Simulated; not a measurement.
**Single-point calculation, with input and output: C**

The run: single-point calculation of C (4 atoms in the cell). Method and program: DFT PBE+D3(BJ), scalar-relativistic, plane waves, PAW, PAW set soft_1, no spin polarisation.

The structure derives from an entry of the Crystallography Open Database. Figures and captions count atoms from 1; the log counts them from 0 in places.

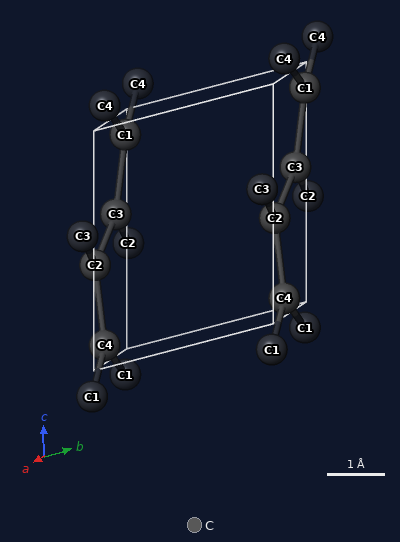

*The input geometry (ball-and-stick view of the cell of the calculation, seen slightly off an axis; neighbours outside the cell are drawn fainter; atoms are numbered from 1 in the order of the input).*

Near neighbours in the crystal (not all of them lie inside the picture): C has 3 C at 1.42 to 1.43 Å.

**Summary**

| quantity | value |
| --- | --- |
| outcome | converged |
| space group (tolerance 0.01 Å) | P1 (1) |
| electrons treated | 16 |
| free energy | −1004.1464 eV |
| Fermi energy | 6.895 eV |
| gap on the k-point mesh | 0.32 eV |
| pressure | −1.73 GPa |
| largest force (length of the vector) | 1.506 eV/Å |
| hardware | 4 threads of Arm Neoverse V2, 24 GiB of memory available, shared host |
| wall time | 12 s (CPU time 47 s) |
| peak memory | 0.66 GiB |

**Input file**
```yaml
crystal:
  lattice:
    - [-1.2327815062, 2.1341012746, 0.0]
    - [-1.2327815062, 0.0, -3.3978816559]
    - [-3.6983445185, -2.1341012746, 0.0]
  atoms:
    - { symbol: C, position: [0.2411047588, 0.0361400767, 0.907642861] }
    - { symbol: C, position: [0.758985041, -0.0361400767, 0.425660539] }
    - { symbol: C, position: [0.2535232454, -0.0144795771, 0.5869716629] }
    - { symbol: C, position: [0.7463869548, 0.0144795771, 0.0797249371] }
basis:
  ecutwfc: 520.0
kpoints:
  mp_grid: { grid: [14, 10, 8] }
hamiltonian:
  xc: pbe
  pseudopotentials: { kind: paw, paw: { folder: soft_1 } }
  dispersion: d3bj
scf:
  occupations: { method: gaussian, width: 0.03 }
output:
  forces: true
  stress: true
  eigenvalues: true
  write_density: true
  write_potential: true
  elf: true
  volumetric_format: npy
```

Launch command:
```bash
dft run input.yaml --threads 4 --pin off --max-ram 8192MiB --backend cpu --events-out ev --progress --plain --runs-dir out
```

**Output**
```
Engine: dft, aarch64-unknown-linux-gnu
Pseudopotentials: kind: paw
Pseudopotential: C, paw, valence charge 4, recommended cutoff 420 eV (normal), [file]
Functional definition: PBE
  parameter kappa = 0.804
  parameter beta = 0.06672455060314922
  exchange = pbe_x(kappa = kappa, mu = beta*pi^2/3)
  correlation = pbe_c(beta = beta)
Crystal: 4 atoms, lattice volume = 35.758 Å³
Basis set: ecut = 520 eV, 977 PW (Γ), exchange–correlation on 40×54×64 points (8 copies of the dense FFT grid, shifted against one another)
Bands: 12, of which v1, the nominal top of the filled ones, is band 8 counted from 1 (7 counted from 0)
Symmetry: 1 space group operations
Space group: P1 (ITA 1), of the structure as read, at distance tolerance 3.3e-5 Å
k-points: 564 of 1120 (time reversal used)
Non-local potential: C, projectors of the file, l = 0: 2, l = 1: 2, l = 2: 1
PAW form: soft (Blöchl's): semilocal exchange-correlation on the pseudo side does not see the compensation charge
PAW one-centre angular grid: C, 110 points (default); XC on 64 Gauss nodes
Initial density: superposition of atomic densities (chi_scale 0.1, normalization cell)
Initial wavefunctions: pseudopotential atomic-orbital guess
Functional: x = pbe(κ = 0.804, μ = 0.2195149727645171), c = pbe(β = 0.06672455060314922)
SCF iter   1: F=—  HF=-1006.249800 eV  |F-HF|=—  |Δ(HF+E_count)|=         —  Δρ=1.26e-1  dr2=4.97e0  ethr=3.10e-3  ⟨swp⟩=6.2  Hψ=40324  notcnv=0
preconditioner: auto → none  [insulator: Δε(μ)=0.323 eV  Ē_g=16.092 eV  σ=0.030 eV  W_gap=1.00  n_scr=6 (ndim 8)  ℏωp=24.8 eV  f_vac=0.000  D(μ)=0.00/eV (n_scr^D=0)  ε∞_Penn≈3.4]
SCF iter   2: F=—  HF=-1004.333069 eV  |F-HF|=—  |Δ(HF+E_count)|=    1.92e0  Δρ=4.82e-2  dr2=5.72e-1  ethr=3.10e-3  ⟨swp⟩=3.0  Hψ=19675  notcnv=0
SCF iter   3: F=—  HF=-1004.144623 eV  |F-HF|=—  |Δ(HF+E_count)|=   1.88e-1  Δρ=6.70e-3  dr2=5.12e-3  ethr=3.10e-3  ⟨swp⟩=2.7  Hψ=16295  notcnv=0
SCF iter   4: F=—  HF=-1004.146368 eV  |F-HF|=—  |Δ(HF+E_count)|=   1.75e-3  Δρ=4.36e-4  dr2=7.77e-5  ethr=3.20e-5  ⟨swp⟩=2.5  Hψ=14449  notcnv=0
SCF iter   5: F=—  HF=-1004.146365 eV  |F-HF|=—  |Δ(HF+E_count)|=   3.22e-6  Δρ=1.09e-4  dr2=2.57e-6  ethr=4.85e-7  ⟨swp⟩=2.2  Hψ=10862  notcnv=0
SCF iter   6: F=—  HF=-1004.146367 eV  |F-HF|=—  |Δ(HF+E_count)|=   2.00e-6  Δρ=3.07e-5  dr2=1.81e-7  ethr=6.25e-10  ⟨swp⟩=11.9  Hψ=60782  notcnv=0
SCF iter   7: F=-1004.146367 eV  HF=-1004.146367 eV  |F-HF|=6.81e-9  |Δ(HF+E_count)|=   2.03e-7  Δρ=4.80e-6  dr2=1.16e-8  ethr=6.25e-10  ⟨swp⟩=10.1  Hψ=50658  notcnv=0
SCF 1 converged in 7 iterations: F = -1004.146367 eV  dr2 = 1.16e-8
  greatest PAW one-centre occupation: 0.672 electrons in one spin orbital (limit 2), on the C atom at site 2 (counted from 0), in its partial waves of l = 0
SCF converged after 7 iterations
Free energy (F): -1004.146367 eV
Harris-Foulkes:  -1004.146367 eV  (|F-HF|=6.81e-9)
Internal energy: -1004.146367 eV  (E = F + TS)
E sigma→0 (E₀):  -1004.146367 eV
Fermi energy:    6.894855 eV
--- Per-component energies (eV) ---
  E_band       = -35.364769
  E_kinetic    = 353.311102
  E_local      = -593.124769  (includes V_loc(G=0)·N_el)
  E_nonlocal   = 93.761063
  E_hartree    = 186.527694
  E_xc         = -187.643091
  E_vxc        = -231.078873  (∫ρ·V_xc dr)
  E_paw        = -400.332440  (= ΣΔE_a)
  E_vpaw       = -31.289101  (= ΣTr[D̂ρ^β])
  E_aug_tail   = 0.000001  (compensation charges beyond the density's cutoff)
  E_ewald      = -456.027588
  E_disp       = -0.618339  (pairwise vdW)
  E_smearing   = -0.000000  (= −TS)
  E_closure    = -0.000000  (closes the sum)
  Σ components = -1004.146367   (vs F -1004.146367, Δ=0.00e0)
--- Forces (eV/Å), atoms counted from 1 ---
  atom   1  C      0.18007302     0.08564942     1.48680390
  atom   2  C      0.17665873     0.08903563    -1.49306516
  atom   3  C     -0.17690322    -0.08498042    -0.24563031
  atom   4  C     -0.17982671    -0.08970385     0.25189176
  max |Σ_I F_I| component: 1.83e-6 eV/Å
--- Stress (GPa, compression-positive) ---
       -2.810862      -1.840196      -0.190886
       -1.840192      -0.940228      -0.047629
       -0.190886      -0.047629      -1.440431
  P = ⅓ Tr σ = -1.7305 GPa (-17.305 kbar)
--- Band table (eV; the first three rows and the last of 564) ---
  k-point 0: bands = ["-12.7302", "-7.3994", "-6.2335", "0.3445", "0.5504", "3.3145", "3.8708", "4.9943", "8.3513", "11.2878", "14.2956", "15.2832"]
  k-point 1: bands = ["-12.6344", "-8.2612", "-5.2427", "0.4298", "0.6411", "2.9589", "3.6801", "4.6080", "8.8375", "11.4868", "14.3408", "15.3918"]
  k-point 2: bands = ["-12.3481", "-9.3839", "-3.7423", "0.6879", "0.9088", "2.0810", "3.1863", "3.7073", "9.9398", "12.0954", "14.4630", "15.4393"]
  k-point 563: bands = ["-7.3336", "-7.2158", "-6.3202", "-6.2281", "0.4573", "0.4815", "3.8815", "4.5425", "7.8398", "8.5780", "14.1071", "14.3003"]
```

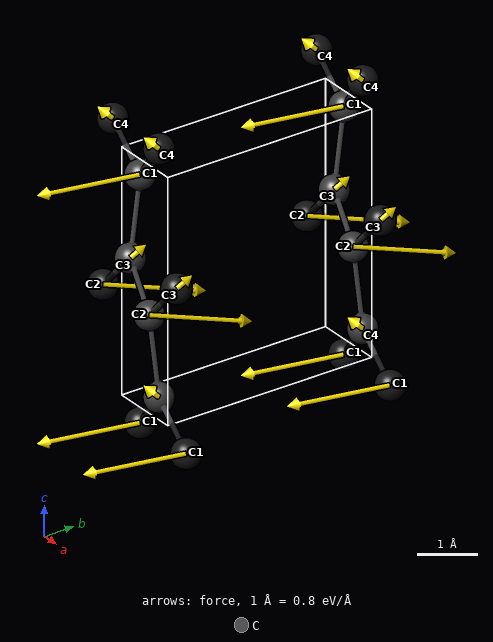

*Forces on the atoms as yellow arrows (ball-and-stick view of the cell of the calculation, seen slightly off an axis; neighbours outside the cell are drawn fainter; atoms are numbered from 1 in the order of the input).*

The largest act on C2 (1.51 eV/Å); C1 (1.50 eV/Å). The geometry is not a stationary point of this energy.

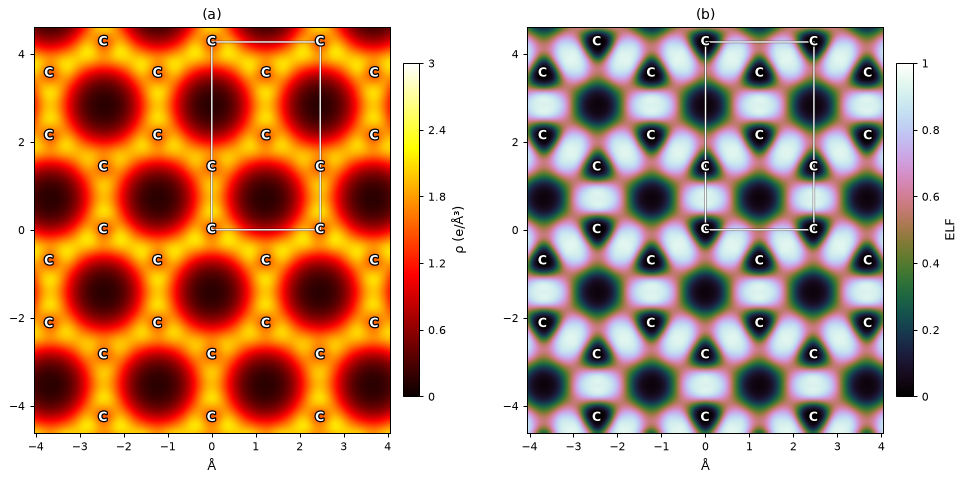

*(a) valence electron density; (b) electron localisation function on the (010) plane of the conventional cell.*

The section cuts through C sites. Away from the nuclei the density in this plane falls to 0.15 e/Å³ at its lowest. The fields are those of the smooth PAW valence density.

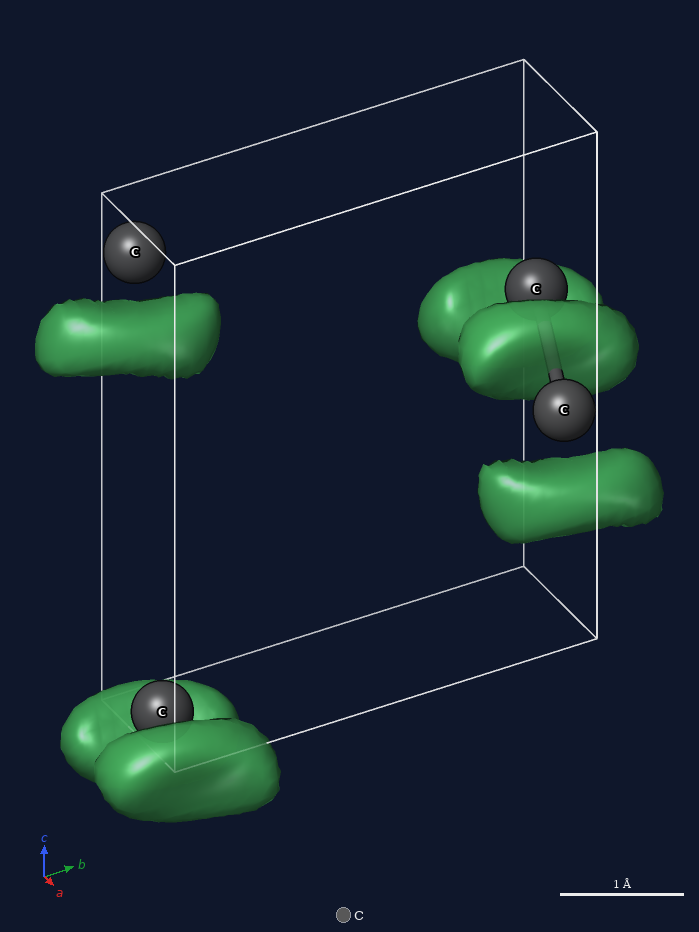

*Isosurface of the ELF at 0.75 (green), seen slightly off an axis. Only the valence region is drawn (cores and ρ < 0.01 e/Å³ removed). Sticks mark near contacts. The outline is the cell set on symmetry axes.*

The ELF exceeds this value in six regions between bonded C–C atoms (shared pairs), counted in one cell of 4 atoms.

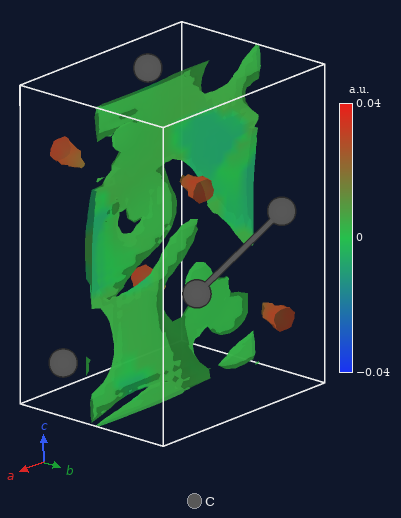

*Non-covalent interaction (NCI) plot: the surface where the reduced density gradient is 0.4, for densities under 0.05 a.u., coloured by sign(λ₂)ρ; seen at an oblique angle. The outline is the cell set on symmetry axes.*

Sheets between layers or molecules: weak, van der Waals-like contact (green); between C on one side and C on the other: a weak, van der Waals-like contact (green); inside the ring or cage of C: steric crowding (red) (×2).
